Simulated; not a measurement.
# Ga2O3 (C2/m): the host for defect calculations

Aim: the runs on the perfect crystal Ga2O3 (C2/m) that a defect calculation needs first.

Program: an electronic-structure code. Level of theory: plane-wave PAW DFT, r2SCAN; relaxation of the host's cell and atoms; PAW set soft_1, in the first sound run; inputs show where later runs differ. Results are calculated unless marked as measured.

**1. Set-up**

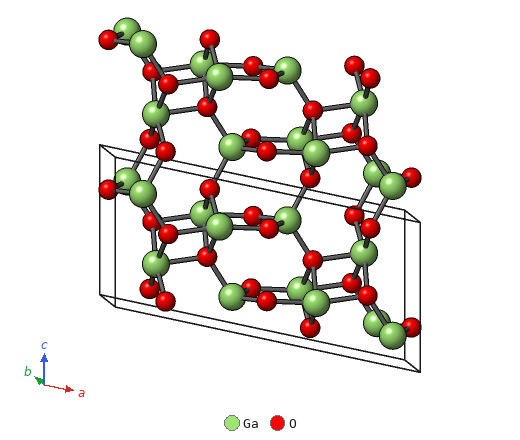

The starting structure, seen slightly off an axis (gallium green, oxygen red). 1×1×2 cells are drawn. This picture shows the conventional cell, with its axes. Some periodic images of atoms are drawn too.

**2. Host cell relaxation**

Lattice and positions are set free, within the symmetry that the program keeps.

cell/input.yaml

```yaml
crystal:
  lattice:
    - [6.1402367, -1.5237837, 0.0]
    - [6.1402367, 1.5237837, 0.0]
    - [-1.3841309, 0.0, 5.6503489]
  atoms:
    - { symbol: Ga, position: [0.3411617, 0.3411617, 0.68526966] }
    - { symbol: Ga, position: [0.6588383, 0.6588383, 0.31473034] }
    - { symbol: Ga, position: [0.9095256, 0.9095256, 0.205214] }
    - { symbol: Ga, position: [0.0904744, 0.0904744, 0.794786] }
    - { symbol: O, position: [0.50353087, 0.50353087, 0.74333591] }
    - { symbol: O, position: [0.49646913, 0.49646913, 0.25666409] }
    - { symbol: O, position: [0.82662894, 0.82662894, 0.43676984] }
    - { symbol: O, position: [0.17337106, 0.17337106, 0.56323016] }
    - { symbol: O, position: [0.16450498, 0.16450498, 0.10915408] }
    - { symbol: O, position: [0.83549502, 0.83549502, 0.89084592] }
basis:
  ecutwfc: 500
  xc_grid: 2
hamiltonian:
  xc: r2scan
  pseudopotentials: { kind: paw, paw: { folder: soft_1 } }
kpoints:
  mp_grid: { grid: [9, 9, 5] }
scf:
  occupations: { method: fixed }
  max_iter: 100
relax:
  f_tol: 0.005
  max_steps: 60
  cell: {}
output:
  forces: true
  stress: true
checkpoint:
  write: "../cell.run"
  compress: false
  write_wavefunctions: false
  write_every: 100000
```

On the command line:

```
> dft run input.yaml --threads 32 --pin off --max-ram 56524MiB --backend cuda --events-out ev --progress --plain --runs-dir out --max-vram 78GiB
```

Numbers of over 12 decimals in the logs are rounded to 6 here.

What it wrote:

```text
[...]
Engine: dft, aarch64-unknown-linux-gnu
[...]
Pseudopotential: Ga, paw, valence charge 13, recommended cutoff 500 eV (meta_gga), soft_1/Ga.paw
Pseudopotential: O, paw, valence charge 6, recommended cutoff 500 eV (meta_gga), soft_1/O.paw
Functional definition: r2SCAN
[...]
Crystal: 10 atoms, lattice volume = 105.734 Å³
Basis set: ecut = 500 eV, 2681 PW (Γ), FFT grids on a1−a2, a2, a3, exchange–correlation on 48×96×90 points (8 copies of the dense FFT grid, shifted against one another)
Bands: 54, of which v1, the nominal top of the filled ones, is band 44 counted from 1 (43 counted from 0)
[...]
Space group: C2/m (ITA 12), of the structure as read, at distance tolerance 4.7e-5 Å
k-points: 115 of 405
[...]
Functional: x = r2scan, c = r2scan; τ floored in thin density (d = 2e-4 eV/Å³)
[...]
automatic band count: iteration 3 solves 52 bands in place of 54: the levels show a gap, and the empty bands left out lie too high to hold charge; the band table lists the bands solved (type scf.n_ext [...]
[...]
SCF 1 converged in 10 iterations: F = -18577.866842 eV  dr2 = 3.02e-8
[...]
relax step   1: F+E_penalty+E_count = -18577.86684250 eV  Δ(F+E_penalty+E_count) = +0.000e0 eV  max|allowed force component| = 7.423e-2 eV/Å  Δτ_max = 0.0000 Å  P = -1.543 GPa  Ω = 105.734 Å³  (10 SCF [...]
[...]
Crystal: 10 atoms, lattice volume = 105.302 Å³
[...]
SCF 2 converged in 5 iterations: F = -18577.870690 eV  dr2 = 3.55e-7
[...]
SCF 6 converged in 5 iterations: F = -18577.871086 eV  dr2 = 1.98e-11
[...]
SCF converged after 5 iterations
[...]
--- Forces (eV/Å), atoms counted from 1 ---
[...]
--- Stress (GPa, compression-positive) ---
        0.019844       0.000000      -0.001715
        0.000000       0.000265      -0.000000
       -0.001694      -0.000000      -0.008466
  P = ⅓ Tr σ = 0.0039 GPa (0.039 kbar)
--- Band table (eV; the first three rows and the last of 115) ---
[...]
--- Relaxed structure (5 steps of the walk, 5 accepted, 1 SCFs on fresh bases) ---
[...]
```

Wall time 7.5 s (1 × NVIDIA GB200 with 32 threads of Arm Neoverse V2, shared host); peak memory 1.1 GiB; 29 s of CPU time.

Relaxation path:

```csv
step,energy less that of the first step (eV),largest force component (eV/Å),pressure (GPa),volume (Å³)
1,0.0000,0.0742,-1.54,105.73
2,-0.0038,0.0394,-0.66,105.30
3,-0.0049,0.0065,0.03,104.99
4,-0.0049,0.0116,-0.01,105.03
5,-0.0049,0.0021,0.00,105.01
6,-0.0042,0.0021,0.00,105.01
```

The log counts 1 steps on a newly chosen plane-wave basis, not all of them marked here; energy and pressure can jump at such steps.

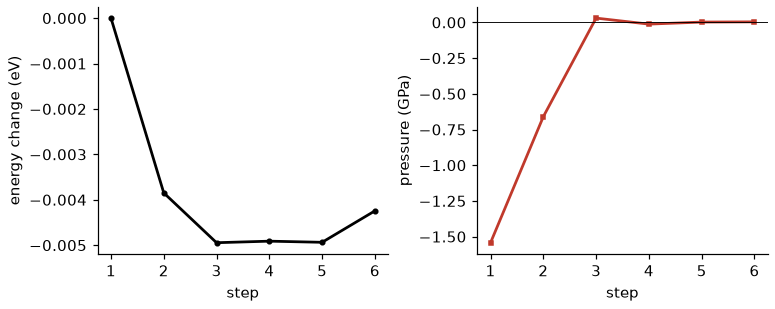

Energy and pressure along the relaxation.

```csv
cell as run,before,after,change
a (Å),6.326,6.312,-0.2 %
b (Å),6.326,6.312,-0.2 %
c (Å),5.817,5.808,-0.2 %
α (°),103.35,103.39,+0.0 %
β (°),103.35,103.39,+0.0 %
γ (°),27.87,27.86,-0.1 %
volume (Å³/atom),10.57,10.50,-0.7 %
```

This step gave:

```
pressure : 0.003881 GPa
```

The relaxation ends with a largest force component of 0.0021 eV/Å and a pressure of 0.00 GPa.

**3. Dielectric tensors of the host**

The response to a uniform electric field gives the electronic dielectric tensor.

This step: plane-wave PAW DFPT, PBEsol; dielectric tensors, Born charges and zone-centre modes of the host; PAW set soft_1.

eps/input.yaml

```yaml
crystal:
  lattice:
    - [6.1265954155, -1.5194804787, -0.0026150466]
    - [6.1265954155, 1.5194804787, -0.0026150466]
    - [-1.3834622942, 0.0, 5.6409524212]
  atoms:
    - { symbol: Ga, position: [0.3412914738, 0.3412914738, 0.6855455686] }
    - { symbol: Ga, position: [0.6587085262, 0.6587085262, 0.3144544314] }
    - { symbol: Ga, position: [0.9094760976, 0.9094760976, 0.2051927019] }
    - { symbol: Ga, position: [0.0905239024, 0.0905239024, 0.7948072981] }
    - { symbol: O, position: [0.5037459962, 0.5037459962, 0.7438036944] }
    - { symbol: O, position: [0.4962540038, 0.4962540038, 0.2561963056] }
    - { symbol: O, position: [0.8266685284, 0.8266685284, 0.4364762482] }
    - { symbol: O, position: [0.1733314716, 0.1733314716, 0.5635237518] }
    - { symbol: O, position: [0.1641900411, 0.1641900411, 0.1091184621] }
    - { symbol: O, position: [0.8358099589, 0.8358099589, 0.8908815379] }
basis:
  ecutwfc: 420
hamiltonian:
  xc: pbesol
  pseudopotentials: { kind: paw, paw: { folder: soft_1 }, xc_functional: pbe }
kpoints:
  mp_grid: { grid: [8, 8, 4] }
scf:
  occupations: { method: fixed }
  max_iter: 100
phonons:
  method: dfpt
  dielectric: true
  rigid_motions: translations
```

What it wrote:

```text
[...]
Crystal: 10 atoms, lattice volume = 105.015 Å³
Basis set: ecut = 420 eV, 2041 PW (Γ), exchange–correlation on 90×90×80 points (8 copies of the dense FFT grid, shifted against one another)
Bands: 54, of which v1, the nominal top of the filled ones, is band 44 counted from 1 (43 counted from 0)
[...]
k-points: 132 of 256 (irreducible under 1 space group operation, time reversal used)
[...]
SCF iter   1: F=—  HF=-18344.102295 eV  |F-HF|=—  |Δ(HF+E_count)|=         —  Δρ=1.17e-1  dr2=6.51e0  ethr=3.10e-3  ⟨swp⟩=4.0  Hψ=20836  notcnv=0  defer=827
[...]
SCF iter   2: F=—  HF=-18342.454121 eV  |F-HF|=—  |Δ(HF+E_count)|=    1.65e0  Δρ=5.26e-2  dr2=1.37e0  ethr=3.10e-3  ⟨swp⟩=2.0  Hψ=13822  notcnv=0  defer=830
[...]
SCF iter  13: F=-18341.862711 eV  HF=-18341.862711 eV  |F-HF|=1.46e-11  |Δ(HF+E_count)|=  3.64e-12  Δρ=1.65e-7  dr2=2.70e-11  ethr=1.00e-12  ⟨swp⟩=12.6  Hψ=44763  notcnv=0
SCF 1 converged in 13 iterations: F = -18341.862711 eV  dr2 = 2.70e-11
[...]
SCF 1 converged in 6 iterations: F = -18341.686074 eV  dr2 = 7.12e-9
[...]
SCF converged after 13 iterations
[...]
```

Wall time 30 s (1 × NVIDIA GB200 with 32 threads); peak memory 5.5 GiB; 4.9 min of CPU time.

Reading the cycles: dr2 is the Hartree energy of the density residual (eV), the measure of convergence; HF is the Harris–Foulkes estimate of the energy, which meets the free energy F at convergence.

Electronic dielectric tensor:

```
4.07 0.00 0.00
0.00 4.18 0.00
0.00 0.00 4.18
```

Static dielectric tensor:

```
11.02  0.00 -0.83
 0.00 10.83  0.00
-0.83  0.00 13.62
```

The principal values of the electronic dielectric tensor are 4.07, 4.18 and 4.18. The principal values of the static dielectric tensor are 10.77, 10.83 and 13.87.

**4. Primitive cell on a dense mesh**

A dense mesh gives the host's converged energy, against which the supercell's sampling is tested.

This step: plane-wave PAW DFT, r2SCAN; single point of the host's primitive cell on a dense mesh; PAW set soft_1.

dense/input.yaml, as its differences from eps/input.yaml of step 3:

```diff
@@ -17,14 +17,11 @@
 basis:
-  ecutwfc: 420
+  ecutwfc: 500
+  xc_grid: 2
 hamiltonian:
-  xc: pbesol
-  pseudopotentials: { kind: paw, paw: { folder: soft_1 }, xc_functional: pbe }
+  xc: r2scan
+  pseudopotentials: { kind: paw, paw: { folder: soft_1 } }
 kpoints:
-  mp_grid: { grid: [8, 8, 4] }
+  mp_grid: { grid: [9, 9, 5] }
 scf:
-  occupations: { method: fixed }
-  max_iter: 100
-phonons:
-  method: dfpt
-  dielectric: true
-  rigid_motions: translations
+  occupations: { method: fermi_dirac, width: 0.01 }
+  max_iter: 80
```

What it wrote:

```text
[...]
Crystal: 10 atoms, lattice volume = 105.015 Å³
Basis set: ecut = 500 eV, 2667 PW (Γ), FFT grids on a1−a2, a2, a3, exchange–correlation on 48×96×90 points (8 copies of the dense FFT grid, shifted against one another)
Bands: 54, of which v1, the nominal top of the filled ones, is band 44 counted from 1 (43 counted from 0)
[...]
k-points: 115 of 405
[...]
SCF iter   2: F=—  HF=-18578.216291 eV  |F-HF|=—  |Δ(HF+E_count)|=    1.74e0  Δρ=6.09e-2  dr2=1.81e0  dr2_τ=6.76e-2  ethr=3.10e-3  ⟨swp⟩=2.0  Hψ=12894  notcnv=0  defer=488
[...]
SCF iter   9: F=—  HF=-18577.871086 eV  |F-HF|=—  |Δ(HF+E_count)|=   1.10e-8  Δρ=1.21e-5  dr2=1.10e-7  dr2_τ=9.15e-9  ethr=3.14e-9  ⟨swp⟩=2.0  Hψ=10735  notcnv=0  defer=258
SCF iter  10: F=-18577.871086 eV  HF=-18577.871086 eV  |F-HF|=5.72e-8  |Δ(HF+E_count)|=   2.53e-8  Δρ=6.67e-6  dr2=3.18e-8  dr2_τ=2.62e-9  ethr=1.19e-10  ⟨swp⟩=3.0  Hψ=14394  notcnv=0
SCF 1 converged in 10 iterations: F = -18577.871086 eV  dr2 = 3.18e-8
[...]
SCF converged after 10 iterations
Free energy (F): -18577.871086 eV
[...]
Fermi energy:    9.184432 eV
[...]
```

Elapsed: 2.3 s, on 1 × NVIDIA GB200 with 32 threads; peak memory 1 GiB.

**5. Self-consistent run**

This step: plane-wave PAW DFT, r2SCAN; single point of the defect-free supercell, a test of its k-points; PAW set soft_1.

System of this step: Ga2O3 (C2/m). The cell holds 120 atoms: 48 Ga and 72 O. Its edges and angles: a = 12.253 Å, b = 9.117 Å, c = 11.616 Å, α = 90.0°, β = 103.8°, γ = 90.0°.

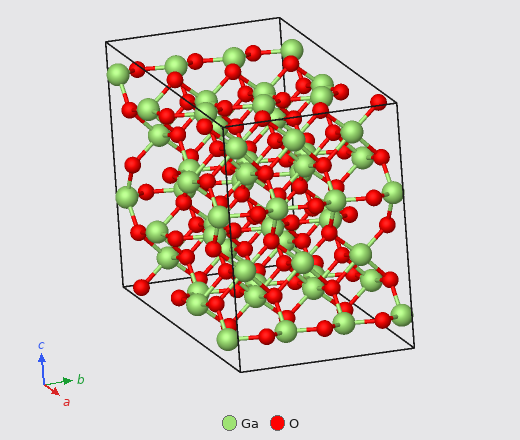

The cell of this step (gallium green, oxygen red). Some periodic images of atoms are drawn too.

pristine.sampling/input.yaml

```yaml
crystal:
  lattice:
    - [12.2531908311, 0.0, -0.0052300931]
    - [0.0, 9.1168828725, 0.0]
    - [-2.7669245884, 0.0, 11.2819048424]
  atoms:
    - { symbol: Ga, position: [0.3412914738, 0.0, 0.3427727843] }
    - { symbol: Ga, position: [0.8412914738, 0.1666666667, 0.3427727843] }
    - { symbol: Ga, position: [0.1587085262, 0.1666666667, 0.1572272157] }
    - { symbol: Ga, position: [0.6587085262, 0.0, 0.1572272157] }
    - { symbol: Ga, position: [0.4094760976, 0.1666666667, 0.102596351] }
    - { symbol: Ga, position: [0.9094760976, 0.0, 0.102596351] }
    - { symbol: Ga, position: [0.0905239024, 0.0, 0.397403649] }
    - { symbol: Ga, position: [0.5905239024, 0.1666666667, 0.397403649] }
    - { symbol: O, position: [0.0037459962, 0.1666666667, 0.3719018472] }
    - { symbol: O, position: [0.5037459962, 0.0, 0.3719018472] }
    - { symbol: O, position: [0.4962540038, 0.0, 0.1280981528] }
    - { symbol: O, position: [0.9962540038, 0.1666666667, 0.1280981528] }
    - { symbol: O, position: [0.3266685284, 0.1666666667, 0.2182381241] }
    - { symbol: O, position: [0.8266685284, 0.0, 0.2182381241] }
    - { symbol: O, position: [0.1733314716, 0.0, 0.2817618759] }
    - { symbol: O, position: [0.6733314716, 0.1666666667, 0.2817618759] }
    - { symbol: O, position: [0.1641900411, 0.0, 0.054559231] }
    - { symbol: O, position: [0.6641900411, 0.1666666667, 0.054559231] }
    - { symbol: O, position: [0.3358099589, 0.1666666667, 0.445440769] }
    - { symbol: O, position: [0.8358099589, 0.0, 0.445440769] }
    - { symbol: Ga, position: [0.3412914738, 0.0, 0.8427727843] }
    - { symbol: Ga, position: [0.8412914738, 0.1666666667, 0.8427727843] }
    - { symbol: Ga, position: [0.1587085262, 0.1666666667, 0.6572272157] }
    - { symbol: Ga, position: [0.6587085262, 0.0, 0.6572272157] }
    - { symbol: Ga, position: [0.4094760976, 0.1666666667, 0.602596351] }
    - { symbol: Ga, position: [0.9094760976, 0.0, 0.602596351] }
    - { symbol: Ga, position: [0.0905239024, 0.0, 0.897403649] }
    - { symbol: Ga, position: [0.5905239024, 0.1666666667, 0.897403649] }
    - { symbol: O, position: [0.0037459962, 0.1666666667, 0.8719018472] }
    - { symbol: O, position: [0.5037459962, 0.0, 0.8719018472] }
[... 84 atom lines left out ...]
    - { symbol: O, position: [0.1733314716, 0.6666666667, 0.7817618759] }
    - { symbol: O, position: [0.6733314716, 0.8333333333, 0.7817618759] }
    - { symbol: O, position: [0.1641900411, 0.6666666667, 0.554559231] }
    - { symbol: O, position: [0.6641900411, 0.8333333333, 0.554559231] }
    - { symbol: O, position: [0.3358099589, 0.8333333333, 0.945440769] }
    - { symbol: O, position: [0.8358099589, 0.6666666667, 0.945440769] }
basis:
  ecutwfc: 500
  xc_grid: 2
hamiltonian:
  xc: r2scan
  pseudopotentials: { kind: paw, paw: { folder: soft_1 } }
kpoints:
  mp_grid: { grid: [1, 1, 1], shift: [0.25, 0.25, 0.25] }
scf:
  occupations: { method: fermi_dirac, width: 0.01 }
  max_iter: 80
```

What it wrote:

```text
[...]
Crystal: 120 atoms, lattice volume = 1260.180 Å³
Basis set: ecut = 500 eV, 32007 PW (Γ), exchange–correlation on 180×144×180 points (8 copies of the dense FFT grid, shifted against one another)
Bands: 648, of which v1, the nominal top of the filled ones, is band 528 counted from 1 (527 counted from 0)
[...]
k-points: 1
[...]
SCF iter   2: F=—  HF=-222938.623999 eV  |F-HF|=—  |Δ(HF+E_count)|=    2.09e1  Δρ=6.09e-2  dr2=2.17e1  dr2_τ=8.07e-1  ethr=3.10e-3  ⟨swp⟩=2.0  Hψ=1271  notcnv=0  defer=116
[...]
SCF iter   9: F=—  HF=-222934.473107 eV  |F-HF|=—  |Δ(HF+E_count)|=   4.10e-7  Δρ=1.22e-5  dr2=1.36e-6  dr2_τ=1.10e-7  ethr=3.13e-9  ⟨swp⟩=2.0  Hψ=1060  notcnv=0  defer=80
SCF iter  10: F=-222934.473107 eV  HF=-222934.473108 eV  |F-HF|=5.93e-7  |Δ(HF+E_count)|=   2.77e-7  Δρ=6.37e-6  dr2=3.57e-7  dr2_τ=2.98e-8  ethr=9.47e-11  ⟨swp⟩=3.0  Hψ=1522  notcnv=0
SCF 1 converged in 10 iterations: F = -222934.473107 eV  dr2 = 3.57e-7
[...]
SCF converged after 10 iterations
Free energy (F): -222934.473107 eV
[...]
Fermi energy:    9.592179 eV
[...]
```

Run time: 1.8 s. Hardware: 1 × NVIDIA GB200 with 32 threads; peak memory 1.5 GiB; 4.3 s of CPU time.

Numbers from this step:

```yaml
energy_over_dense_mesh: -1.67e-4 eV/atom
```

**6. Defect free supercell relaxed from its symmetric sites**

This cell, the one that will hold the defects, is built from the relaxed host. Its coarser k-points can move the atoms a little, so it is relaxed from the symmetric sites, as the reference for the test of stability.

This step: plane-wave PAW DFT, r2SCAN; relaxation of the defect-free supercell from its symmetric sites; PAW set soft_1.

pristine.symmetric/input.yaml, as its differences from pristine.sampling/input.yaml of step 5:

```diff
@@ -54 +54,12 @@
   max_iter: 80
+output:
+  forces: true
+relax:
+  f_tol: 0.01
+  max_steps: 60
+  escape_saddle: false
+checkpoint:
+  write: "../pristine.symmetric.run"
+  compress: false
+  write_wavefunctions: false
+  write_every: 100000
```

What it wrote:

```text
[...]
Crystal: 120 atoms, lattice volume = 1260.180 Å³
Basis set: ecut = 500 eV, 32007 PW (Γ), exchange–correlation on 180×144×180 points (8 copies of the dense FFT grid, shifted against one another)
Bands: 648, of which v1, the nominal top of the filled ones, is band 528 counted from 1 (527 counted from 0)
[...]
k-points: 1
[...]
SCF iter   9: F=-222934.473107 eV  HF=-222934.473107 eV  |F-HF|=5.20e-7  |Δ(HF+E_count)|=   4.43e-7  Δρ=1.22e-5  dr2=1.37e-6  dr2_τ=1.10e-7  ethr=2.37e-10  ⟨swp⟩=2.0  Hψ=2201  notcnv=0
SCF 1 converged in 9 iterations: F = -222934.473107 eV  dr2 = 1.37e-6
[...]
relax step   1: F+E_penalty+E_count = -222934.47310678 eV  Δ(F+E_penalty+E_count) = +0.000e0 eV  max|allowed force component| = 1.736e-3 eV/Å  Δτ_max = 0.0000 Å  (9 SCF iters, dr2 threshold 2.50e-6 eV [...]
[...]
SCF iter   1: F=—  HF=-222934.473107 eV  |F-HF|=—  |Δ(HF+E_count)|=         —  Δρ=1.22e-5  dr2=1.37e-6  dr2_τ=1.09e-7  ethr=1.29e-10  ⟨swp⟩=1.0  Hψ=1554  notcnv=0  defer=80
[...]
relax step   2: F+E_penalty+E_count = -222934.47310732 eV  Δ(F+E_penalty+E_count) = -5.355e-7 eV  max|allowed force component| = 1.666e-3 eV/Å  Δτ_max = 0.0000 Å  (4 SCF iters, accepted)
[...]
SCF 3 converged in 2 iterations: F = -222934.473107 eV  dr2 = 1.22e-9
SCF converged after 2 iterations
[...]
```

Elapsed: 3.1 s, on 1 × NVIDIA GB200 with 32 threads; peak memory 1.5 GiB; 7.6 s of CPU time.

Hardly anything moved in the relaxation; the energy changed by under 0.2 meV an atom.

**7. Defect free supercell relaxed from displaced atoms**

This step: plane-wave PAW DFT, r2SCAN; relaxation of the defect-free supercell from random displacements, a test of the host's stability; PAW set soft_1.

pristine.rattled/input.yaml, as its differences from pristine.symmetric/input.yaml of step 6:

```diff
@@ -58,6 +58,6 @@
   f_tol: 0.01
-  max_steps: 60
-  escape_saddle: false
+  max_steps: 120
+  random_displacement: { amplitude: 0.08, seed: 1134 }
 checkpoint:
-  write: "../pristine.symmetric.run"
+  write: "../pristine.rattled.run"
   compress: false
```

What it wrote:

```text
[...]
Crystal: 120 atoms, lattice volume = 1260.180 Å³
Basis set: ecut = 500 eV, 32007 PW (Γ), exchange–correlation on 180×144×180 points (8 copies of the dense FFT grid, shifted against one another)
Bands: 648, of which v1, the nominal top of the filled ones, is band 528 counted from 1 (527 counted from 0)
[...]
k-points: 1
[...]
SCF 1 converged in 9 iterations: F = -222927.348572 eV  dr2 = 2.09e-6
[...]
relax step   1: F+E_penalty+E_count = -222927.34857167 eV  Δ(F+E_penalty+E_count) = +0.000e0 eV  max|allowed force component| = 3.289e0 eV/Å  Δτ_max = 0.0000 Å  (9 SCF iters, dr2 threshold 2.50e-6 eV, [...]
[...]
relax step   5: F+E_penalty+E_count = -222934.47309258 eV  Δ(F+E_penalty+E_count) = -2.696e-3 eV  max|allowed force component| = 2.665e-3 eV/Å  Δτ_max = 0.0073 Å  (7 SCF iters, accepted)
[...]
SCF 6 converged in 2 iterations: F = -222934.473093 eV  dr2 = 8.53e-9
SCF converged after 2 iterations
[...]
```

Elapsed: 6.9 s, on 1 × NVIDIA GB200 with 32 threads; peak memory 1.4 GiB; 19 s of CPU time.

The steps of the relaxation:

```csv
step,energy less that of the first step (eV),largest force component (eV/Å)
1,0.0000,3.2892
2,-5.0200,1.7211
3,-7.1218,0.0342
4,-7.1218,0.0341
5,-7.1245,0.0027
```

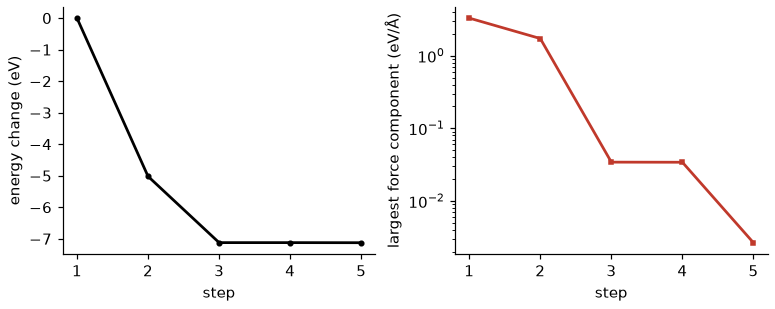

Energy and largest force along the relaxation.

The relaxation ends 59 meV an atom lower than the displaced start, with a largest force component of 0.0027 eV/Å.

**8. Summary of results**

```json
{
  "primitive cell vectors, lengths": "6.312, 6.312, 5.808 Å",
  "electronic dielectric constant": "principal values (4.07, 4.18, 4.18)",
  "static dielectric constant": "principal values (10.77, 10.83, 13.87)",
  "gap on the k-mesh of the response run (PBEsol)": "2.29 eV",
  "supercell relaxed in its symmetry less the displaced and relaxed one": "0.000 eV",
  "energy an atom at one point at (¼, ¼, ¼) less that on the dense mesh": "0.000 eV"
}
```

**Reading.** Step 7: The energy fell by 7.125 eV from the randomly displaced start; the atoms end within 0.005 Å of the sites as typed, once the mean shift is taken out. The displaced cell ends within 0.01 eV of the symmetric one relaxed in its symmetry, so no lower structure shows in this supercell. The k-mesh can miss the band edges, so this gap is an upper bound at this level. All at zero temperature.

[Logs are printed without paths, hosts, clocks, repeated set-up lines and the standing remarks that a program may print on its own settings, such as how far it seeks lower states.]

[Hosts, paths, dates, database ids (printed as entryN), source tags and the programs' standing remarks are cut or masked in the printed files.]

[Runs of the host that timed out are not shown.]

[For some hosts the program warned that the k-mesh of the response run may be too coarse for force constants and the static dielectric constant; such warnings are not always shown.]

[The program warned that the k-mesh of a response run behind this text may be too coarse: force constants, and the static dielectric constant and all else formed from them, are not shown converged.]
